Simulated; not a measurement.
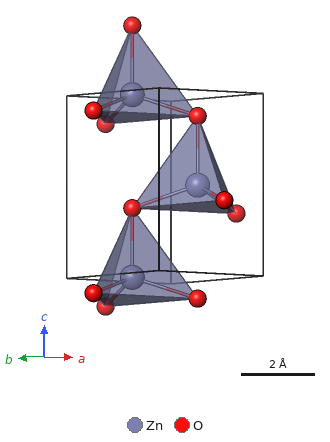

**Figure 1.** The structure (polyhedral view of the cell of the calculation, seen at an oblique angle; polyhedra are completed across the faces of the cell). An atom can appear more than once, as a periodic image.

# Single-point calculation, with input and output: ZnO

System: ZnO (P6₃mc, 4 atoms in the cell).
Method: DFT, revPBE, dispersion d3bjatm, plane waves, PAW, no spin polarisation.

The structure derives from an entry of the Crystallography Open Database.

Input:
```yaml
crystal:
  lattice:
    - [3.160133657, 0.0, 0.0]
    - [-1.5800668285, 2.7367560263, 0.0]
    - [0.0, 0.0, 5.1016927662]
  atoms:
    - { symbol: Zn, position: [0.3333333333, 0.6666666667, 0.0016424032] }
    - { symbol: Zn, position: [0.6666666667, 0.3333333333, 0.5016424032] }
    - { symbol: O, position: [0.3333333333, 0.6666666667, 0.3804575968] }
    - { symbol: O, position: [0.6666666667, 0.3333333333, 0.8804575968] }
kpoints:
  mp_grid: { grid: [12, 12, 6] }
hamiltonian:
  xc: revpbe
  dispersion: d3bjatm
scf:
  occupations: { method: fixed }
output:
  forces: true
  eigenvalues: true
  stress: true
```

Launched with:
```bash
dft run input.yaml --threads 1 --pin off --max-ram 3072MiB --backend cpu --events-out ev --progress --plain --runs-dir out
```

The program's output:
```
Engine: dft, x86_64-unknown-linux-gnu
Pseudopotentials: kind: paw
Pseudopotential: Zn, paw, valence charge 12, recommended cutoff 420 eV (normal), Zn.paw
Pseudopotential: O, paw, valence charge 6, recommended cutoff 420 eV (normal), O.paw
Functional definition: revPBE
  parameter kappa = 1.245
  parameter beta = 0.06672455060314922
  exchange = pbe_x(kappa = kappa, mu = beta*pi^2/3)
  correlation = pbe_c(beta = beta)
Crystal: 4 atoms, lattice volume = 44.122 Å³
Basis set: ecut = 420 eV, 845 PW (Γ), exchange–correlation on 48×48×72 points (8 copies of the dense FFT grid, shifted against one another)
Bands: 22, of which v1, the nominal top of the filled ones, is band 18 counted from 1 (17 counted from 0)
Symmetry: 12 space group operations
Space group: P63mc (ITA 186), of the structure as read, at distance tolerance 3.5e-5 Å
k-points: 76 of 864 (time reversal used)
Non-local potential: Zn, projectors of the file, l = 0: 2, l = 1: 2, l = 2: 3, l = 3: 1
Non-local potential: O, projectors of the file, l = 0: 2, l = 1: 2, l = 2: 1
PAW form: soft (Blöchl's): semilocal exchange-correlation on the pseudo side does not see the compensation charge
PAW frozen core: Zn, regenerated for the run's functional, and the local potential with it (the file was generated under x = pbe(κ = 0.804, μ = 0.2195149727645171), c = pbe(β = 0.06672455060314922))
PAW frozen core: O, regenerated for the run's functional, and the local potential with it (the file was generated under x = pbe(κ = 0.804, μ = 0.2195149727645171), c = pbe(β = 0.06672455060314922))
PAW one-centre angular grid: Zn, 590 points (default); XC on 64 Gauss nodes
PAW one-centre angular grid: O, 110 points (default); XC on 64 Gauss nodes
Initial density: superposition of atomic densities (neutral atoms: chi_scale 0, normalization atom), corrected by the library's trained network
Initial wavefunctions: pseudopotential atomic-orbital guess
Functional: x = revpbe(κ = 1.245, μ = 0.2195149727645171), c = pbe(β = 0.06672455060314922)
SCF iter   1: F=—  HF=-7785.356584 eV  |F-HF|=—  |Δ(HF+E_count)|=         —  Δρ=5.08e-3  dr2=7.42e-3  ethr=1.77e-3  ⟨swp⟩=5.3  Hψ=6931  notcnv=0  defer=143
preconditioner: auto → Resta (q_TF=auto, 2.637 Å⁻¹)  ε∞=7.3  [insulator: Δε(μ)=1.012 eV  Ē_g=13.343 eV  n_scr=22 (ndim 8)  ℏωp=33.5 eV  f_vac=0.026  ε∞_Penn≈7.3]
SCF iter   2: F=—  HF=-7785.355471 eV  |F-HF|=—  |Δ(HF+E_count)|=   1.11e-3  Δρ=1.20e-3  dr2=4.24e-4  ethr=2.06e-5  ⟨swp⟩=2.1  Hψ=3675  notcnv=0  defer=148
SCF iter   3: F=—  HF=-7785.355401 eV  |F-HF|=—  |Δ(HF+E_count)|=   7.03e-5  Δρ=1.04e-3  dr2=2.93e-4  ethr=1.18e-6  ⟨swp⟩=2.0  Hψ=3040  notcnv=0  defer=150
SCF iter   4: F=—  HF=-7785.355440 eV  |F-HF|=—  |Δ(HF+E_count)|=   3.86e-5  Δρ=5.07e-4  dr2=1.41e-4  ethr=8.13e-7  ⟨swp⟩=3.0  Hψ=3037  notcnv=0  defer=128
SCF iter   5: F=—  HF=-7785.355429 eV  |F-HF|=—  |Δ(HF+E_count)|=   1.05e-5  Δρ=1.44e-4  dr2=1.30e-5  ethr=3.92e-7  ⟨swp⟩=2.5  Hψ=2971  notcnv=0
SCF iter   6: F=—  HF=-7785.355538 eV  |F-HF|=—  |Δ(HF+E_count)|=   1.09e-4  Δρ=2.98e-5  dr2=3.54e-7  ethr=3.61e-8  ⟨swp⟩=2.0  Hψ=3040  notcnv=0
SCF iter   7: F=-7785.355539 eV  HF=-7785.355539 eV  |F-HF|=9.07e-8  |Δ(HF+E_count)|=   6.46e-7  Δρ=8.95e-6  dr2=3.63e-8  ethr=2.78e-10  ⟨swp⟩=6.2  Hψ=8028  notcnv=0
SCF 1 converged in 7 iterations: F = -7785.355539 eV  dr2 = 3.63e-8
  greatest PAW one-centre occupation: 0.987 electrons in one spin orbital (limit 2), on the Zn atom at site 1 (counted from 0), in its partial waves of l = 2
```

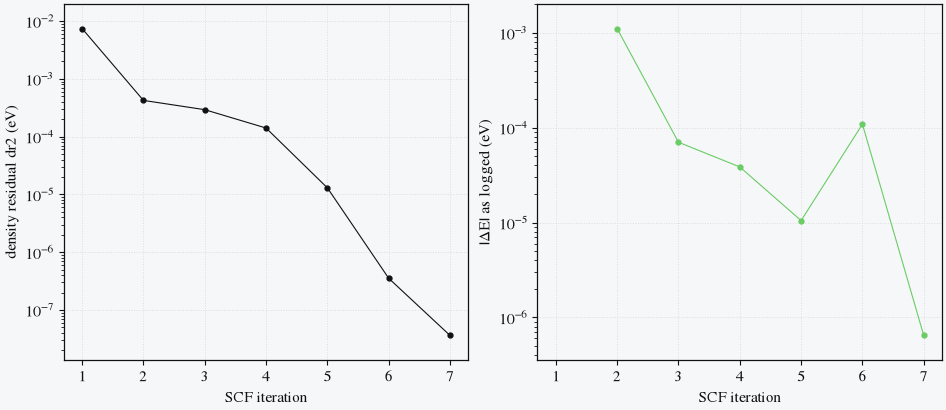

**Figure 2.** Convergence of the self-consistent field: density residual dr2 and size of the energy change against the SCF iteration. The residual falls at every step.

```
SCF converged after 7 iterations
Free energy (F): -7785.355539 eV
Harris-Foulkes:  -7785.355539 eV  (|F-HF|=9.07e-8)
Internal energy: -7785.355539 eV  (E = F + TS)
E sigma→0 (E₀):  -7785.355539 eV
Fermi energy:    8.552067 eV
--- Per-component energies (eV) ---
  E_band       = 103.328255
  E_kinetic    = 617.015079
  E_local      = -3888.471317  (includes V_loc(G=0)·N_el)
  E_nonlocal   = 1334.836394
  E_hartree    = 1604.479889
  E_xc         = -422.796389
  E_vxc        = -291.918029  (∫ρ·V_xc dr)
  E_paw        = -3989.799193  (= ΣΔE_a)
  E_vpaw       = -877.090781  (= ΣTr[D̂ρ^β])
  E_aug_tail   = 0.004289  (compensation charges beyond the density's cutoff)
  E_ewald      = -3038.653871
  E_disp       = -1.825665  (pairwise vdW)
  E_core_change = -0.144755  (= ΣΔE_core)
  E_smearing   = -0.000000  (= −TS)
  E_closure    = 0.000000  (closes the sum)
  Σ components = -7785.355539   (vs F -7785.355539, Δ=0.00e0)
--- Forces (eV/Å), atoms counted from 1 ---
  atom   1  Zn    -0.00000000    -0.00000000     0.00239474
  atom   2  Zn     0.00000000     0.00000000     0.00239474
  atom   3  O      0.00000000     0.00000000    -0.00243095
  atom   4  O      0.00000000    -0.00000000    -0.00243095
  max |Σ_I F_I| component: 7.24e-5 eV/Å
--- Stress (GPa, compression-positive) ---
       15.393809       0.000000       0.000000
        0.000000      15.393809       0.000000
        0.000000       0.000000      15.474364
  P = ⅓ Tr σ = 15.4207 GPa (154.207 kbar)
--- Band table (eV; the first three rows and the last of 76) ---
  k-point 0: bands = ["-10.2382", "-9.4061", "2.3205", "2.4480", "2.4480", "2.4979", "2.6677", "2.6677", "3.8690", "3.8690", "4.1151", "4.1151", "4.4158", "7.6704", "7.6704", "8.4369", "8.5521", "8.5521", "9.5169", "14.1559", "17.0689", "21.9575"]
  k-point 1: bands = ["-10.1858", "-9.4653", "2.2371", "2.4340", "2.4559", "2.4559", "2.6455", "2.6455", "3.8914", "3.8914", "4.1057", "4.1057", "4.7154", "7.7304", "7.7304", "7.9056", "8.4940", "8.4940", "10.1428", "13.8907", "17.2984", "21.9563"]
  k-point 2: bands = ["-10.0401", "-9.6243", "2.1375", "2.2878", "2.4823", "2.4823", "2.5908", "2.5908", "3.9489", "3.9489", "4.0738", "4.0738", "5.4157", "7.0975", "7.8936", "7.8936", "8.3351", "8.3351", "11.1767", "13.1974", "17.9495", "20.4474"]
  k-point 75: bands = ["-9.2421", "-9.2421", "2.3524", "2.3524", "2.6224", "2.6224", "3.2996", "3.2996", "3.8682", "3.8682", "4.4870", "4.4870", "4.6800", "4.6800", "5.6486", "5.6486", "7.1450", "7.1450", "16.7569", "16.7569", "16.9686", "16.9686"]
```

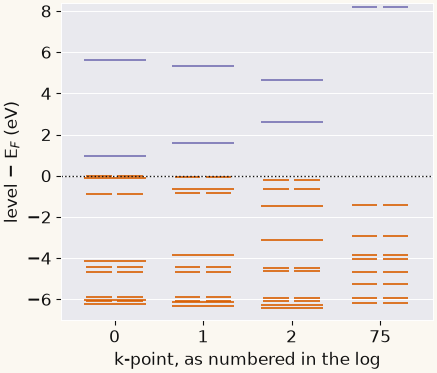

**Figure 3.** Kohn–Sham levels near the Fermi level (dotted) at the few k-points that the log prints; levels within 0.02 eV of each other stand side by side. Among these points the highest filled and lowest empty levels are 0.96 eV apart, which is the gap on the mesh.

Key numbers:

- outcome: converged
- space group (tolerance 0.01 Å): P6₃mc (186)
- electrons treated: 36
- free energy: −7785.3555 eV
- Fermi energy: 8.552 eV
- gap on the k-point mesh: 0.96 eV
- pressure: 15.42 GPa
- largest force (length of the vector): 0.002 eV/Å
- hardware: 1 thread of Intel Xeon @ 2.50GHz (Skylake/Cascade Lake), 192 GiB of memory available, shared host
- wall time: 9.7 s
- peak memory: 0.42 GiB

Remarks:

Settings chosen away from the usual ones: hamiltonian.dispersion set to d3bjatm; hamiltonian.xc set to revpbe (from pbesol); basis.ecutwfc removed. The cell is under a pressure of 15.4 GPa at this level, so it is not at its equilibrium volume.
